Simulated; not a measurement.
Run report: C$_{2}$H$_{9}$AlClN, geometry relaxation (part 1 of 2)

The run: geometry relaxation of C$_{2}$H$_{9}$AlClN. Method and program: RKS PBE0-D4/def2-SVP.

The input holds or restrains some coordinates. Forces given for the steps count only the free coordinates. Figures and captions count atoms from 1; the log counts them from 0 in places.

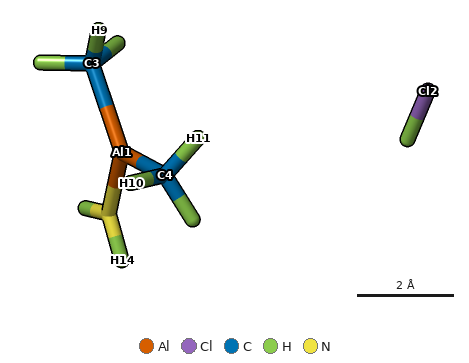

The structure as given in the input (stick view, seen at a tilt; atoms are numbered from 1 in the order of the input). Sticks mark near contacts. Bond lengths as drawn: Al–C 1.99 Å, Al–N 1.78 Å, Cl–H 1.28 Å, C–H 1.09 Å and H–N 1.01 Å.

Summary

- outcome: converged under the restraints of the input
- total energy: −22811.5991 eV
- mean-field energy: −22811.4335 eV
- dispersion energy: −0.1656 eV
- SCF solution under orbital rotations: stable
- largest force (length of the vector) at the end, held atoms and coordinates included: 0.314 eV/Å
- dipole moment: 2.14 D
- hardware: 8 threads of Arm Neoverse V2, 23 GiB of memory available, shared host
- wall time: 23 s (CPU time 2.3 min)
- peak memory: 0.29 GiB

Input file
```yaml
crystal:
  periodic: [false, false, false]
  atoms:
    - {symbol: Al, position_ang: [-0.678000, 0.601200, -0.195900]}
    - {symbol: Cl, position_ang: [4.186400, -3.670000, 0.678700]}
    - {symbol: C, position_ang: [0.264200, 2.158100, 0.617100]}
    - {symbol: C, position_ang: [-1.363500, -0.938100, 0.869200]}
    - {symbol: H, position_ang: [3.697900, -3.611800, -0.498500]}
    - {symbol: N, position_ang: [-0.923600, 0.589500, -1.961100]}
    - {symbol: H, position_ang: [-0.215300, 3.104800, 0.350800]}
    - {symbol: H, position_ang: [1.299700, 2.233800, 0.271700]}
    - {symbol: H, position_ang: [0.295800, 2.111100, 1.709300]}
    - {symbol: H, position_ang: [-2.333000, -0.726200, 1.330800]}
    - {symbol: H, position_ang: [-0.691000, -1.221400, 1.684700]}
    - {symbol: H, position_ang: [-1.503300, -1.824200, 0.242000]}
    - {symbol: H, position_ang: [-0.659400, 1.330500, -2.598400]}
    - {symbol: H, position_ang: [-1.376800, -0.137300, -2.500500]}
basis:
  gaussian: {orbitals: def2-SVP}
hamiltonian: {xc: pbe0, dispersion: d4}
relax: {f_tol: 0.04, max_steps: 150, escape_saddle: false, constraints: [{distance: [0, 5]}, {distance: [1, 4]}, {distance: [0, 1]}, {distance: [4, 5]}]}
```

Command:
```bash
dft run in.yaml --threads 8 --pin off --events-out ev --progress --plain --max-ram 19148MiB
```

The program's output
```
Functional definition: PBE0
  name "PBE0"
  cite "Adamo & Barone, J. Chem. Phys. 110, 6158 (1999) doi:10.1063/1.478522"
  cite "Perdew, Burke & Ernzerhof, Phys. Rev. Lett. 77, 3865 (1996) doi:10.1103/PhysRevLett.77.3865"
  parent pbe
  parameter a = 0.25
  parameter kappa = 0.804
  parameter beta = 0.06672455060314922
  exchange = (1 - a)*pbe_x(kappa = kappa, mu = beta*pi^2/3) + a*exact_x
  correlation = pbe_c(beta = beta)
1313 factors; integrals over basis functions are off by at most 4.1e-4 eV
mean field evaluation 1: about -22797.6218 eV, gradient 7.8e1 eV
mean field evaluation 2: about -22787.4978 eV, gradient 9.7e1 eV
mean field evaluation 4: about -22811.3360 eV, gradient 4.0e0 eV
mean field evaluation 8: about -22811.3903 eV, gradient 9.7e-2 eV
mean field evaluation 16: about -22811.3903 eV, gradient 2.4e-5 eV
mean field -22811.39031649 eV, -838.3031320154 hartree, gradient 2.4e-5 eV, S^2 0.000000; 0 other end points of the search recorded, 0 dependent functions left out
the calculation of the forces begins
reference -22811.39035488 eV, -838.3031334260 hartree; 29, 29 occupied and 94, 94 virtual orbitals, 1313 factors
relax step   1: F+E_penalty+E_count = -22811.55380696 eV  Δ(F+E_penalty+E_count) = +0.000e0 eV  max|allowed force component| = 4.936e-1 eV/Å  Δτ_max = 0.0000 Å  (27 SCF iters, accepted)
  distance Al 0 - N 5 held at 1.782242 Å   reaction = -2.0868e-1 eV/Å
  distance Cl 1 - H 4 held at 1.275860 Å   reaction = -3.0531e-1 eV/Å
  distance Al 0 - Cl 1 held at 6.532263 Å   reaction = +1.8984e-2 eV/Å
  distance H 4 - N 5 held at 6.414701 Å   reaction = +3.8417e-2 eV/Å
these checks for a lower state are left out or cut short: starts, cluster_reference, orbital_swaps, neighbouring_geometries, increment
1313 factors; integrals over basis functions are off by at most 4.0e-4 eV
mean field -22811.41667235 eV, -838.3041005753 hartree, gradient 8.0e-5 eV, S^2 0.000000; 0 other end points of the search recorded, 0 dependent functions left out
[... from here on the field's lines of each further geometry are left out, up to the last ...]
relax step   2: F+E_penalty+E_count = -22811.58135009 eV  Δ(F+E_penalty+E_count) = -2.754e-2 eV  max|allowed force component| = 1.891e-1 eV/Å  Δτ_max = 0.0418 Å  (26 SCF iters, accepted)
relax step   3: F+E_penalty+E_count = -22811.58499168 eV  Δ(F+E_penalty+E_count) = -3.642e-3 eV  max|allowed force component| = 4.711e-2 eV/Å  Δτ_max = 0.0434 Å  (25 SCF iters, accepted)
relax step   4: F+E_penalty+E_count = -22811.58583897 eV  Δ(F+E_penalty+E_count) = -8.473e-4 eV  max|allowed force component| = 3.834e-2 eV/Å  Δτ_max = 0.0296 Å  (24 SCF iters, accepted)
relax step   5: F+E_penalty+E_count = -22811.58684049 eV  Δ(F+E_penalty+E_count) = -1.002e-3 eV  max|allowed force component| = 8.452e-2 eV/Å  Δτ_max = 0.0713 Å  (24 SCF iters, accepted)
relax step   6: F+E_penalty+E_count = -22811.58765241 eV  Δ(F+E_penalty+E_count) = -8.119e-4 eV  max|allowed force component| = 7.559e-2 eV/Å  Δτ_max = 0.0345 Å  (25 SCF iters, accepted)
relax step   7: F+E_penalty+E_count = -22811.58858190 eV  Δ(F+E_penalty+E_count) = -9.295e-4 eV  max|allowed force component| = 1.291e-1 eV/Å  Δτ_max = 0.0905 Å  (24 SCF iters, accepted)
relax step   8: F+E_penalty+E_count = -22811.58973378 eV  Δ(F+E_penalty+E_count) = -1.152e-3 eV  max|allowed force component| = 7.724e-2 eV/Å  Δτ_max = 0.0231 Å  (24 SCF iters, accepted)
relax step   9: F+E_penalty+E_count = -22811.59115629 eV  Δ(F+E_penalty+E_count) = -1.423e-3 eV  max|allowed force component| = 7.164e-2 eV/Å  Δτ_max = 0.0788 Å  (25 SCF iters, accepted)
relax step  10: F+E_penalty+E_count = -22811.59105639 eV  Δ(F+E_penalty+E_count) = +9.990e-5 eV  max|allowed force component| = 2.283e-1 eV/Å  Δτ_max = 0.1076 Å  (24 SCF iters, rejected (line search))
relax step  11: F+E_penalty+E_count = -22811.59068511 eV  Δ(F+E_penalty+E_count) = +4.712e-4 eV  max|allowed force component| = 1.024e-1 eV/Å  Δτ_max = 0.0538 Å  (25 SCF iters, rejected (line search))
relax step  12: F+E_penalty+E_count = -22811.59202133 eV  Δ(F+E_penalty+E_count) = -8.650e-4 eV  max|allowed force component| = 6.069e-3 eV/Å  Δτ_max = 0.0264 Å  (25 SCF iters, accepted)
relax step  13: F+E_penalty+E_count = -22811.59314298 eV  Δ(F+E_penalty+E_count) = -1.122e-3 eV  max|allowed force component| = 8.326e-2 eV/Å  Δτ_max = 0.0837 Å  (24 SCF iters, accepted)
relax step  14: F+E_penalty+E_count = -22811.59353771 eV  Δ(F+E_penalty+E_count) = -3.947e-4 eV  max|allowed force component| = 1.448e-1 eV/Å  Δτ_max = 0.0603 Å  (25 SCF iters, accepted)
relax step  15: F+E_penalty+E_count = -22811.59448937 eV  Δ(F+E_penalty+E_count) = -9.517e-4 eV  max|allowed force component| = 7.348e-2 eV/Å  Δτ_max = 0.0165 Å  (23 SCF iters, accepted)
relax step  16: F+E_penalty+E_count = -22811.59549017 eV  Δ(F+E_penalty+E_count) = -1.001e-3 eV  max|allowed force component| = 4.262e-2 eV/Å  Δτ_max = 0.0558 Å  (25 SCF iters, accepted)
relax step  17: F+E_penalty+E_count = -22811.59423481 eV  Δ(F+E_penalty+E_count) = +1.255e-3 eV  max|allowed force component| = 2.625e-1 eV/Å  Δτ_max = 0.1428 Å  (25 SCF iters, rejected (line search))
relax step  18: F+E_penalty+E_count = -22811.59569270 eV  Δ(F+E_penalty+E_count) = -2.025e-4 eV  max|allowed force component| = 6.544e-2 eV/Å  Δτ_max = 0.0714 Å  (25 SCF iters, accepted)
relax step  19: F+E_penalty+E_count = -22811.59662583 eV  Δ(F+E_penalty+E_count) = -9.331e-4 eV  max|allowed force component| = 1.264e-1 eV/Å  Δτ_max = 0.0977 Å  (24 SCF iters, accepted)
relax step  20: F+E_penalty+E_count = -22811.59762242 eV  Δ(F+E_penalty+E_count) = -9.966e-4 eV  max|allowed force component| = 4.458e-2 eV/Å  Δτ_max = 0.0196 Å  (23 SCF iters, accepted)
relax step  21: F+E_penalty+E_count = -22811.59827328 eV  Δ(F+E_penalty+E_count) = -6.509e-4 eV  max|allowed force component| = 3.633e-3 eV/Å  Δτ_max = 0.0361 Å  (25 SCF iters, accepted)
relax step  22: F+E_penalty+E_count = -22811.59829897 eV  Δ(F+E_penalty+E_count) = -2.568e-5 eV  max|allowed force component| = 1.220e-1 eV/Å  Δτ_max = 0.0875 Å  (25 SCF iters, accepted)
the calculation of the forces begins
reference -22811.43349467 eV, -838.3047187841 hartree; 29, 29 occupied and 94, 94 virtual orbitals, 1313 factors
relax step  23: F+E_penalty+E_count = -22811.59905066 eV  Δ(F+E_penalty+E_count) = -7.517e-4 eV  max|allowed force component| = 2.365e-2 eV/Å  Δτ_max = 0.0095 Å  (24 SCF iters, accepted)
```

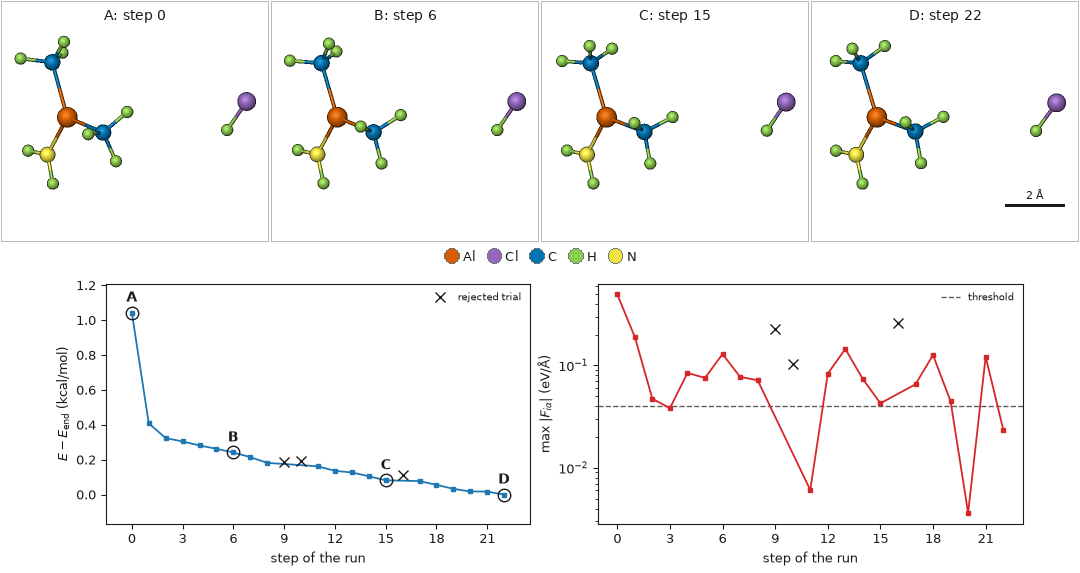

Frames of the restrained relaxation (ball-and-stick view, seen at a tilt) above the curves, on which the letters mark them (the first geometry is step 0 here and step 1 in the log).

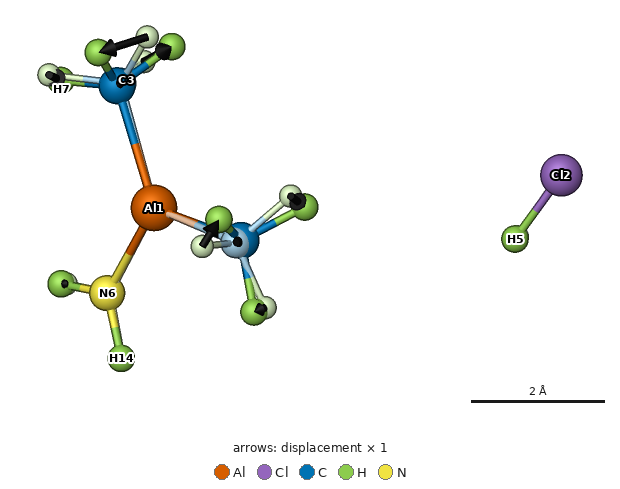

Start (faint) and end (solid) with the displacements as black arrows, at true length (ball-and-stick view, seen at a tilt). The two geometries are laid on each other by the best rigid fit. H9 moves most after the best rigid fit: 0.82 Å. By element the largest moves are H 0.82 Å, C 0.14 Å, N 0.06 Å, Cl 0.05 Å, Al 0.01 Å. Distances before and after: Al1–C3 1.993 → 1.959 Å, C3–H7 1.094 → 1.102 Å. The energy falls by 1.04 kcal/mol in 22 geometry steps. Largest force component: 0.49 eV/Å at the start, 0.024 eV/Å at the end. The line search rejected the trial steps at points 9, 10, 16 (counted from 0) and went back. (Atoms are counted from 1 in the order of the input.)

```
  distance Al 0 - N 5 held at 1.782242 Å   reaction = +7.0602e-2 eV/Å
  distance Cl 1 - H 4 held at 1.275860 Å   reaction = -3.1435e-1 eV/Å
  distance Al 0 - Cl 1 held at 6.532263 Å   reaction = +8.5202e-3 eV/Å
  distance H 4 - N 5 held at 6.414701 Å   reaction = -3.0077e-3 eV/Å
1313 factors; integrals over basis functions are off by at most 5.6e-4 eV
mean field -22811.43345676 eV, -838.3047173909 hartree, gradient 2.3e-5 eV, S^2 0.000000; 1 other end points of the search recorded, 0 dependent functions left out
the calculation of the forces begins
reference -22811.43349467 eV, -838.3047187841 hartree; 29, 29 occupied and 94, 94 virtual orbitals, 1313 factors
Total energy: -22811.59908857 eV, -838.3108042477 hartree
Atom 0 at    -0.678489     0.620708    -0.188421 Å, force    -0.004263    -0.001638    -0.067689 eV/Å
Atom 1 at     4.106842    -3.752107     0.617532 Å, force     0.122557    -0.018120     0.283819 eV/Å
Atom 2 at     0.209637     2.166789     0.622245 Å, force     0.005716     0.016528     0.009438 eV/Å
Atom 3 at    -1.233513    -0.948502     0.843590 Å, force    -0.000659     0.003282     0.002061 eV/Å
Atom 4 at     3.581455    -3.651431    -0.540765 Å, force    -0.129672     0.023064    -0.284533 eV/Å
Atom 5 at    -0.978947     0.635641    -1.945091 Å, force     0.010757     0.005495     0.069855 eV/Å
Atom 6 at     0.314788     3.017303    -0.071315 Å, force    -0.000345    -0.016334     0.015497 eV/Å
Atom 7 at     1.223351     1.900797     0.971259 Å, force    -0.023652     0.002956    -0.004141 eV/Å
Atom 8 at    -0.338797     2.525835     1.510599 Å, force     0.014254    -0.006214    -0.022963 eV/Å
Atom 9 at    -1.944065    -0.665579     1.639363 Å, force     0.001350    -0.003279    -0.000682 eV/Å
Atom 10 at    -0.372854    -1.416184     1.351948 Å, force     0.003026    -0.001088     0.000286 eV/Å
Atom 11 at    -1.717736    -1.724462     0.229407 Å, force     0.000940    -0.000545    -0.001159 eV/Å
Atom 12 at    -0.743232     1.397928    -2.570958 Å, force     0.001422    -0.001912    -0.000537 eV/Å
Atom 13 at    -1.428342    -0.106736    -2.469493 Å, force    -0.001432    -0.002194     0.000747 eV/Å
Dipole moment:    -0.150874     0.029805    -0.417550 e Å
```

Trajectory as extended XYZ (Å, eV, eV/Å), 23 frames, from step=1 to step=23
```
14
Properties=species:S:1:pos:R:3:forces:R:3 step=1 energy=-22811.55381
Al   -0.6780    0.6012   -0.1959    0.0351   0.0054   0.4493
Cl    4.1864   -3.6700    0.6787    0.1154  -0.0093   0.2872
C     0.2642    2.1581    0.6171   -0.3286  -0.4936  -0.2760
C    -1.3635   -0.9381    0.8692    0.2621   0.4149  -0.4523
H     3.6979   -3.6118   -0.4985   -0.1202   0.0129  -0.2882
N    -0.9236    0.5895   -1.9611    0.0097   0.0142   0.0394
H    -0.2153    3.1048    0.3508   -0.1698   0.2607  -0.1035
H     1.2997    2.2338    0.2717    0.3000  -0.0279  -0.1316
H     0.2958    2.1111    1.7093   -0.0301  -0.0805   0.2756
H    -2.3330   -0.7262    1.3308   -0.2746   0.1521   0.1011
H    -0.6910   -1.2214    1.6847    0.2283  -0.0081   0.1873
H    -1.5033   -1.8242    0.2420   -0.0437  -0.2299  -0.1708
H    -0.6594    1.3305   -2.5984    0.0848   0.1295   0.0243
H    -1.3768   -0.1373   -2.5005   -0.0684  -0.1406   0.0585
14
Properties=species:S:1:pos:R:3:forces:R:3 step=2 energy=-22811.58135
Al   -0.6793    0.6026   -0.1796    0.0055  -0.0223   0.0520
Cl    4.1848   -3.6719    0.6802    0.1154  -0.0090   0.2875
C     0.2504    2.1502    0.6118   -0.1367  -0.1891  -0.0784
C    -1.3537   -0.9327    0.8553    0.0869   0.1575  -0.1590
H     3.6964   -3.6139   -0.4970   -0.1205   0.0129  -0.2885
N    -0.9247    0.5931   -1.9449    0.0292   0.0348  -0.0452
H    -0.2325    3.1007    0.3363   -0.0267   0.0526  -0.0173
H     1.2937    2.2138    0.2648    0.0678  -0.0025  -0.0175
H     0.2719    2.0948    1.7100    0.0136   0.0115   0.0679
H    -2.3149   -0.6893    1.3363   -0.0475   0.0167   0.0450
H    -0.6578   -1.2138    1.6605    0.0303  -0.0188   0.0524
H    -1.5211   -1.8226    0.2287   -0.0097  -0.0203  -0.0150
H    -0.6254    1.3230   -2.5833    0.0042   0.0206   0.0583
H    -1.3877   -0.1338   -2.4791   -0.0117  -0.0446   0.0578
14
Properties=species:S:1:pos:R:3:forces:R:3 step=3 energy=-22811.58499
Al   -0.6753    0.5990   -0.1808   -0.0194  -0.0050  -0.0683
Cl    4.1854   -3.6780    0.6856    0.1152  -0.0089   0.2876
C     0.2400    2.1402    0.6107   -0.0179  -0.0006   0.0103
C    -1.3472   -0.9236    0.8507   -0.0021  -0.0170  -0.0113
H     3.6971   -3.6202   -0.4917   -0.1203   0.0128  -0.2887
N    -0.9159    0.5930   -1.9468    0.0157   0.0333  -0.0244
H    -0.2358    3.0915    0.3164    0.0211  -0.0060   0.0075
H     1.2908    2.1950    0.2771   -0.0091   0.0085   0.0115
H     0.2475    2.0991    1.7123    0.0068   0.0125  -0.0200
H    -2.2920   -0.6618    1.3609    0.0365  -0.0122  -0.0063
H    -0.6365   -1.2239    1.6396   -0.0240  -0.0072  -0.0132
H    -1.5501   -1.8074    0.2229   -0.0030   0.0198   0.0342
H    -0.6426    1.3407   -2.5769   -0.0010  -0.0305   0.0447
H    -1.3652   -0.1437   -2.4801    0.0016   0.0005   0.0363
14
Properties=species:S:1:pos:R:3:forces:R:3 step=4 energy=-22811.58584
Al   -0.6764    0.5993   -0.1824   -0.0121  -0.0045  -0.0823
Cl    4.1820   -3.6795    0.6883    0.1151  -0.0088   0.2877
C     0.2344    2.1411    0.6105    0.0058   0.0321   0.0191
C    -1.3433   -0.9244    0.8482   -0.0251  -0.0383   0.0191
H     3.6939   -3.6218   -0.4890   -0.1204   0.0128  -0.2887
N    -0.9151    0.5943   -1.9486    0.0197   0.0147   0.0174
H    -0.2316    3.0940    0.3050    0.0150  -0.0154   0.0047
H     1.2897    2.1904    0.2895   -0.0136   0.0013   0.0102
H     0.2307    2.1093    1.7124    0.0022   0.0038  -0.0200
H    -2.2726   -0.6538    1.3818    0.0341  -0.0113  -0.0081
H    -0.6217   -1.2411    1.6209   -0.0185   0.0023  -0.0207
H    -1.5731   -1.8024    0.2215    0.0027   0.0250   0.0239
H    -0.6300    1.3368   -2.5786   -0.0086  -0.0156   0.0201
H    -1.3668   -0.1423   -2.4796    0.0036   0.0018   0.0177
14
Properties=species:S:1:pos:R:3:forces:R:3 step=5 energy=-22811.58684
Al   -0.6753    0.5993   -0.1879   -0.0134   0.0056  -0.0796
Cl    4.1745   -3.6860    0.6987    0.1149  -0.0085   0.2878
C     0.2249    2.1452    0.6097    0.0408   0.0678   0.0260
C    -1.3369   -0.9262    0.8432   -0.0633  -0.0824   0.0803
H     3.6867   -3.6289   -0.4789   -0.1203   0.0126  -0.2888
N    -0.9096    0.5953   -1.9546    0.0161  -0.0151   0.0949
H    -0.2140    3.1002    0.2702    0.0134  -0.0415   0.0085
H     1.2931    2.1759    0.3276   -0.0413  -0.0095   0.0131
H     0.1834    2.1365    1.7119   -0.0042  -0.0049  -0.0363
H    -2.2274   -0.6353    1.4337    0.0845  -0.0260  -0.0504
H    -0.5868   -1.2814    1.5736   -0.0488   0.0224  -0.0588
H    -1.6303   -1.7873    0.2171    0.0253   0.0693   0.0437
H    -0.6280    1.3399   -2.5820   -0.0024   0.0066  -0.0255
H    -1.3542   -0.1472   -2.4824   -0.0014   0.0038  -0.0150
14
Properties=species:S:1:pos:R:3:forces:R:3 step=6 energy=-22811.58765
Al   -0.6761    0.6008   -0.1905   -0.0099   0.0041  -0.0634
Cl    4.1691   -3.6880    0.7048    0.1147  -0.0084   0.2878
C     0.2216    2.1475    0.6100    0.0292   0.0534   0.0166
C    -1.3329   -0.9265    0.8424   -0.0541  -0.0664   0.0635
H     3.6815   -3.6312   -0.4729   -0.1202   0.0125  -0.2889
N    -0.9093    0.5959   -1.9574    0.0174  -0.0141   0.0905
H    -0.2009    3.1019    0.2496    0.0168  -0.0357   0.0102
H     1.2960    2.1637    0.3517   -0.0393  -0.0056   0.0135
H     0.1550    2.1508    1.7110   -0.0017  -0.0043  -0.0370
H    -2.2041   -0.6304    1.4580    0.0756  -0.0255  -0.0481
H    -0.5693   -1.2989    1.5495   -0.0454   0.0233  -0.0527
H    -1.6521   -1.7766    0.2145    0.0225   0.0580   0.0411
H    -0.6259    1.3387   -2.5861   -0.0044   0.0056  -0.0197
H    -1.3524   -0.1479   -2.4848   -0.0013   0.0032  -0.0136
```
